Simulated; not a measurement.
# AlH (singlet): inputs that go wrong at distance Al1–H2 = 1.332 Å

3 inputs are run for AlH (singlet) as typed; the log has to tell whether the result can be used and what must change.

Computed with an electronic-structure code, Gaussian basis. Level: the settings change from run to run.

17 further runs of the same task are left out: 10 that didn't finish, 7 set aside as unsound or not needed.

### Step 1. The system

The geometry derives from a PBE0/def2-TZVP stationary point (not a proven minimum). One bond is set to the value named and the two fragments are kept rigid.

2 atoms, charge 0, spin multiplicity 1.

Atoms are counted from 1 here; the program's logs count them from 0.

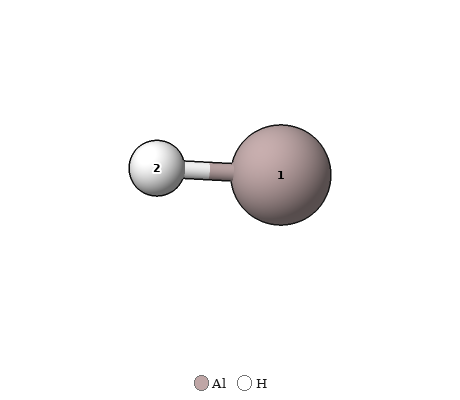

The geometry (aluminium light grey, hydrogen white); atoms are numbered from 1 in the order of the file.

### Step 2. Attempt 1

Input file in.yaml:

```yaml
crystal:
  periodic: [false, false, false]
  atoms:
    - {symbol: Al, position_ang: [0.000000, 0.000000, 0.000000]}
    - {symbol: H, position_ang: [0.000000, 0.000000, 1.332000]}
basis:
  gaussian: {orbitals: def2-SVP, point_charges: [{charge: -1.00, position_ang: [4.623, 0.591, 0.976]}]}
correlation: {method: fic_mrcisd_q, electrons: outside_noble_gas, active_space: {window: {electrons: 2, orbitals: 200}}}
scf: {lower_state_search: off}
```

Run with:

```
> dft run in.yaml --threads 1 --pin off --events-out ev --progress --plain --max-ram 2393MiB
```

Log:

```text
Functional definition: HF
  name "HF"
  cite "Fock, Z. Phys. 61, 126 (1930) doi:10.1007/BF01340294"
  parent pbe
  exchange = exact_x
  correlation = 0
these checks for a lower state are left out or cut short: stability, starts, cluster_reference, orbital_swaps, neighbouring_geometries, increment
211 factors; integrals over basis functions are off by at most 8.7e-4 eV
mean field evaluation 1: about -6594.4500 eV, gradient 6.1e0 eV
mean field evaluation 2: about -6594.4520 eV, gradient 6.1e0 eV
mean field evaluation 4: about -6594.6588 eV, gradient 2.2e-1 eV
mean field evaluation 8: about -6594.6592 eV, gradient 5.1e-7 eV
mean field -6594.65919086 eV, -242.3492552436 hartree, gradient 1.7e-6 eV, S^2 0.000000; 0 other end points of the search recorded, 0 dependent functions left out
reference -6594.65919086 eV, -242.3492552436 hartree; 7, 7 occupied and 16, 16 virtual orbitals, 211 factors
Error: 2 electrons in 200 orbitals form no window around the highest filled level of the reference
```

It took 0.09 s on 1 thread of Arm Neoverse V2, shared host.

What is wrong: The run stopped with an error. The active window can't be built from these electrons and orbitals. Cure: choose counts that fit the spin, the electrons and the basis.

### Step 3. Attempt 2

Input file in.yaml:

```yaml
crystal:
  periodic: [false, false, false]
  atoms:
    - {symbol: Al, position_ang: [0.000000, 0.000000, 0.000000]}
    - {symbol: H, position_ang: [0.000000, 0.000000, 1.332000]}
basis:
  gaussian: {orbitals: "6-31G*", fitting: {mean_field: def2-universal-jkfit}, point_charges: [{charge: 1.00, position_ang: [3.989, 0.591, -0.865]}]}
correlation: {active_space: {window: {electrons: 4, orbitals: 16}, states: [{multiplicity: 1, weights: [1, 1, 1]}, {multiplicity: 3, weights: [1]}], fixed_orbitals: true}}
accuracy: high
symmetry: c1
```

The command is unchanged.

Log:

```text
Error: YAML parse error: error: line 10 column 1: unknown field `symmetry`, expected one of crystal, accuracy, basis, kpoints, hamiltonian, magnetization, projection, total_charge, correlation, batch, efield, external_charges, scf, relax, neb, saddle, md, ramp, phonons, dielectric, real_time, elastic, magnetic_configurations, gw, evaluate, workflow, output, checkpoint, execution
  --> <input>:10:1
   |
 8 | correlation: {active_space: {window: {electrons: 4, orbitals: 16}…
 9 | accuracy: high
10 | symmetry: c1
   | ^ unknown field `symmetry`, expected one of crystal, accuracy, basis, kpoints, hamiltonian, magnetization, projection, total_charge, correlation, batch, efield, external_charges, scf, relax, neb, saddle, md, ramp, phonons, dielectric, real_time, elastic, magnetic_configurations, gw, evaluate, workflow, output, checkpoint, execution
```

Wall time 0.03 s (1 thread of Arm Neoverse V2, shared host).

Diagnosis: The run was refused. The input holds a key that the program doesn't read here. To mend it, remove it or spell it as the reference does.

### Step 4. Attempt 3

Input file in.yaml:

```yaml
crystal:
  periodic: [false, false, false]
  atoms:
    - {symbol: Al, position_ang: [0.000000, 0.000000, 0.000000]}
    - {symbol: H, position_ang: [0.000000, 0.000000, 1.332000]}
basis:
  gaussian: {orbitals: cc-pVTZ, point_charges: [{charge: -1.00, position_ang: [4.033, -0.843, -0.043]}]}
magnetization: {spin_polarized: false}
correlation: {method: ccsd_t, frozen_orbitals: {Al: 9}}
```

Launched as before.

Log:

```text
Functional definition: HF
  name "HF"
  cite "Fock, Z. Phys. 61, 126 (1930) doi:10.1007/BF01340294"
  parent pbe
  exchange = exact_x
  correlation = 0
Error: "frozen_orbitals" has no count for H
```

Wall time 0.03 s (1 thread of Arm Neoverse V2, shared host).

Diagnosis: The run was refused. The frozen-orbital counts are incomplete or too large. To mend it, leave frozen_orbitals out, or give each element a count that its core has.

### Step 5. How the runs ended

| attempt | level | ended | cause | time |
| --- | --- | --- | --- | --- |
| 1 | MRCISD+Q(2,200)/def2-SVP | stopped by an error | the active window can't be built from these electrons and orbitals | 0.09 s |
| 2 | FCI states/6-31G* | refused | the input holds a key that the program doesn't read here | 0.03 s |
| 3 | CCSD(T) on RHF/cc-pVTZ | refused | the frozen-orbital counts are incomplete or too large | 0.03 s |

1 stopped by an error, 2 refused.
